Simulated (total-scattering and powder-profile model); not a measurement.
# Lines and peaks in the powder pattern of Cu₃SbS₄

Cu₃SbS₄ in the tetragonal space group I4̄2m; a = 5.391 Å and c = 10.763 Å. The scan is simulated, not measured: kinematic lines for neutrons of 1.594 Å (nuclear scattering alone), an instrument's peak width, crystallites of 25 nm and a microstrain of 0.02 %, a background and counting noise; each point is the mean of two steps.

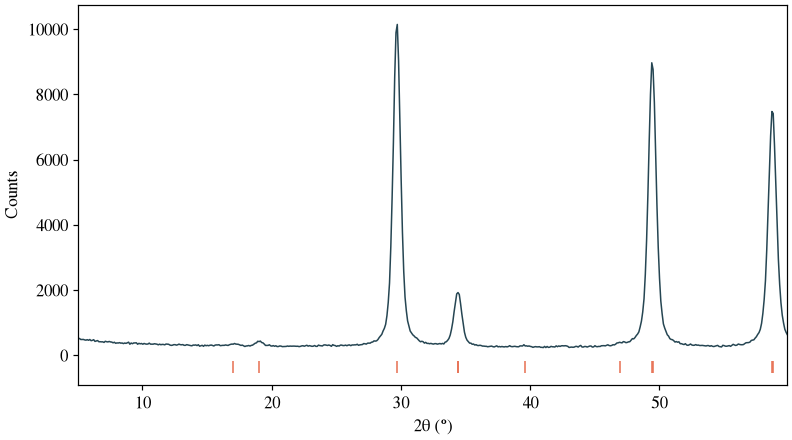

The ticks mark the lines that reach 0.4 % of the strongest. Of the seven that reach 3 % of the strongest, four form maxima of their own and three merge with neighbours. The highest peak, at 29.69°, is (112) with d = 3.111 Å. Between the peaks the scan holds about 260 counts, which scatter by about 11 by chance, so lines under some 0.3 % of the highest peak are lost in noise.
